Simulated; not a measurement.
# The vacancy V_Ti in TiO2 (Pbcn) at charge −4, part 2 of 2

How does the lattice of TiO2 (Pbcn) respond to V_Ti at charge −4, and which states lie at the filling edge? The model is a cell of 96 host atoms with 1 Ti taken out.

Plane-wave PAW DFT, r2SCAN; relaxation and single points of a defect supercell at fixed charge in a uniform background.

So far: The structure; Relaxing the atoms, r2SCAN.

**3. Single point on the relaxed structure**

Level of this step: plane-wave PAW DFT, r2SCAN; single point of a charged defect supercell on the structure relaxed with r2SCAN; PAW set soft_1.

Defect states can disperse in a cell of this size, so the energy is taken again at a 2×2×2 shifted mesh, on the relaxed structure. This run also reports how far each state near the gap is spread.

The sampling is now a 2×2×2 shifted mesh.

The input, qm4.point/input.yaml:

```yaml
crystal:
  checkpoint: "../qm4.relax.run"
  host: checkpoint
total_charge: -4
basis:
  ecutwfc: 500
  xc_grid: 2
hamiltonian:
  xc: r2scan
  pseudopotentials: { kind: paw, paw: { folder: soft_1 } }
kpoints:
  mp_grid: { grid: [2, 2, 2], shift: [0.5, 0.5, 0.5] }
scf:
  occupations: { method: fermi_dirac, width: 0.01 }
  max_iter: 80
output:
  forces: true
  eigenvalues: true
  charged_corrections:
    epsilon: [8.12, 6.56, 7.66]
    static_epsilon: [96.87, 32.6, 88.34]
    defect_position: [0.5, 0.412091, 0.625]
  eigenstates: { localisation: true }
  populations: true
checkpoint:
  read: "../qm4.relax.run"
  write: "../qm4.point.run"
  compress: false
  write_wavefunctions: false
  write_every: 100000
```

Started as:

```sh
> dft run input.yaml --threads 32 --pin off --max-ram 56524MiB --backend cuda --events-out ev --progress --plain --runs-dir out --max-vram 78GiB
```

Numbers of over 12 decimals in the logs are rounded to 6 here.

What it wrote:

```text
[...]
crystal.checkpoint: the structure is that of <dir>, a `relax` run, at its step 7: its result, under r2scan at a charge of -4 e; 95 atoms read, 0 with a starting moment; crystal.structure_sha256 for this input is
[...]
Crystal: 95 atoms, lattice volume = 981.528 Å³
Basis set: ecut = 500 eV, 24899 PW (Γ), exchange–correlation on 144×162×144 points (8 copies of the dense FFT grid, shifted against one another)
Bands: 475, of which v1, the nominal top of the filled ones, is band 380 counted from 1 (379 counted from 0)
Symmetry: 1 space group operations
[...]
k-points: 4 of 8 (time reversal used)
[...]
Stability of the state it starts from, as read at its close in the unpolarized treatment: not read negative (Ritz values of 1 − χ₀K, real part plus size of imaginary part, from 1.0 to 1.3, by its mixing steps under no symmetry)
[...]
iter 1 solved again at ethr=1.32e-7 eV; its pass at ethr=3.10e-3 eV (dr2=1.00e-3 eV) is discarded
[...]
SCF iter   6: F=-114127.556270 eV  HF=-114127.556270 eV  |F-HF|=3.61e-8  |Δ(HF+E_count)|=   1.21e-8  Δρ=2.14e-6  dr2=5.44e-8  dr2_τ=4.28e-9  ethr=1.32e-11  ⟨swp⟩=3.5  Hψ=4938  notcnv=0
SCF 1 converged in 6 iterations: F = -114127.556270 eV  dr2 = 5.44e-8
[...]
SCF converged after 6 iterations
Free energy (F): -114127.556270 eV
[...]
--- Löwdin populations: 95 sites ---
  site symbol       q [e]
     0     Ti     10.5753
     1     Ti     10.5564
  [... 14 atoms left out ...]
    16      O      6.5849
  [... 1 atom left out ...]
    18      O      6.5987
  [... 1 atom left out ...]
    20      O      6.7207
  [... 25 atoms left out ...]
    46      O      6.6068
  [... 6 atoms left out ...]
    53      O      6.5989
  [... 5 atoms left out ...]
    59      O      6.7204
  [... 6 atoms left out ...]
    66      O      6.5847
  [... 7 atoms left out ...]
    74     Ti     10.5434
  [... 11 atoms left out ...]
    86     Ti     10.5432
  [... 5 atoms left out ...]
    92      O      6.6067
  [... 2 atoms left out ...]
  spilling = 0.003330 (of n_electrons = 760.000000)
```

It took 3.7 s on 1 × NVIDIA GB200 with 32 threads of Arm Neoverse V2, shared host; peak memory 2.7 GiB; 36 s of CPU time.

Under r2SCAN at a 2×2×2 shifted mesh the largest force component on this structure is 0.02 eV/Å.

States next to the filling edge at the first k-point, on the run's own zero (eigenstates.tsv). The participation number counts the atoms that a state is spread over, of 95; bands count from 0.

| spin | band | energy (eV) | occupation | participation | largest share on | share |
| --- | --- | --- | --- | --- | --- | --- |
| both | 374 | 8.032 | 2.00 | 37.2 | O70 | 0.08 |
| both | 375 | 8.053 | 2.00 | 37.0 | O64 | 0.07 |
| both | 376 | 8.079 | 2.00 | 41.7 | O95 | 0.05 |
| both | 377 | 8.103 | 2.00 | 45.8 | O35 | 0.05 |
| both | 378 | 8.137 | 2.00 | 26.8 | O35 | 0.09 |
| both | 379 | 8.219 | 2.00 | 42.7 | O66 | 0.04 |
| both | 380 | 11.372 | 0.00 | 22.0 | Ti26 | 0.09 |
| both | 381 | 11.398 | 0.00 | 21.0 | Ti72 | 0.12 |
| both | 382 | 11.421 | 0.00 | 27.0 | Ti85 | 0.08 |
| both | 383 | 11.454 | 0.00 | 27.2 | Ti63 | 0.08 |
| both | 384 | 11.463 | 0.00 | 28.1 | Ti73 | 0.07 |

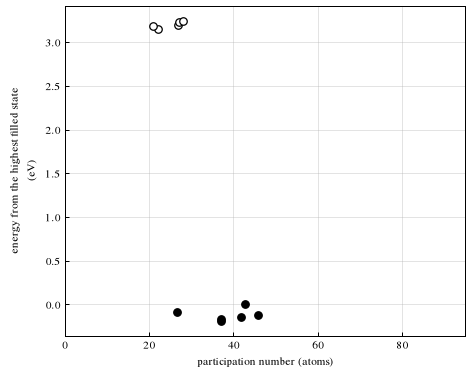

States next to the filling edge at the first k-point: energy against spread. Filled marks are occupied, open marks empty.

Under r2SCAN at the first k-point of a 2×2×2 shifted mesh, the highest filled state is spread over 43 of 95 atoms, and the lowest empty one, 3.15 eV above it, is spread over 22 of 95 atoms.

Valence electrons by atom (Löwdin), nearest atoms first, with the excess over far atoms of the same element, which can also hold differences between inequivalent host sites (the log counts sites from 0):

| atom | distance from the centre (Å) | electrons | excess |
| --- | --- | --- | --- |
| O17 | 2.02 | 6.585 | -0.153 |
| O67 | 2.02 | 6.585 | -0.153 |
| O19 | 2.14 | 6.599 | -0.139 |
| O54 | 2.14 | 6.599 | -0.139 |
| O47 | 2.24 | 6.607 | -0.131 |
| O93 | 2.24 | 6.607 | -0.131 |
| Ti87 | 2.92 | 10.543 | -0.008 |
| Ti75 | 2.92 | 10.543 | -0.007 |

From the caveats of place-levels on the r2SCAN run of this state at a 2×2×2 shifted mesh, each cut to its opening words:

- charge −4: it parts from the run at its places by a charge that spreads by about 4.7 Å along one vector (1.7 Å or more is wide), by its potential at epsilon [8.12, 6.56, [...]
- charge −4: its displacements don't fall off away from the defect: farther atoms stand 0.053 Å off the host's places

**4. What came out**

```yaml
charge: −4
total_moment: none, the run has no spin polarisation
energy_gained_in_the_first_finished_relaxation_of_this_state_as_set_up: 6.25 eV, from the randomly displaced start
largest_displacement_from_the_ideal_sites: 0.21 Å
atoms_nearest_to_the_centre: O 2.02, O 2.02, O 2.14, O 2.14, O 2.24, O 2.24 Å
highest_filled_state_at_the_first_k_point: spread over 43 of 95 atoms
lowest_empty_state_at_the_first_k_point: 3.15 eV above it, spread over 22 of 95 atoms
```

**Reading.** At charge −4 the cell relaxes by 6.25 eV from its start (a figure that depends in part on that start) in its first finished relaxation; after the last one (r2SCAN) atoms stand up to 0.21 Å from the ideal sites; at the first k-point the highest filled state is spread over 43 of 95 atoms and the lowest empty one lies 3.15 eV above it. place-levels (r2SCAN) holds charge −4 at 0 μB, and puts (−3/−4) at -0.12 eV (no change of the lowest state) above the valence top, with a gap of 3.05 eV. The energy fell by 6.248 eV from the randomly displaced start; against the sites as typed, Ti87 ends farthest off, by 0.21 Å, once the mean shift is taken out. Against a neutral run at the same places, place-levels reads the difference in charge as wide (4.73 Å where it is widest against the cell, wide from 1.70 Å); the carrier so read can be that of either run. Keep in mind: r2SCAN makes the gap too small and tends to spread out bound carriers.

[Logs are printed without paths, hosts, clocks, repeated set-up lines and the standing remarks that a program may print on its own settings, such as how far it seeks lower states.]

[Hosts, paths, dates, database ids (printed as entryN), source tags and the programs' standing remarks are cut or masked in the printed files.]

[A defect's name tells the site on which it was built; relaxed atoms can leave that site.]

[For some hosts the program warned that the k-mesh of the response run may be too coarse for force constants and the static dielectric constant; such warnings are not shown here.]
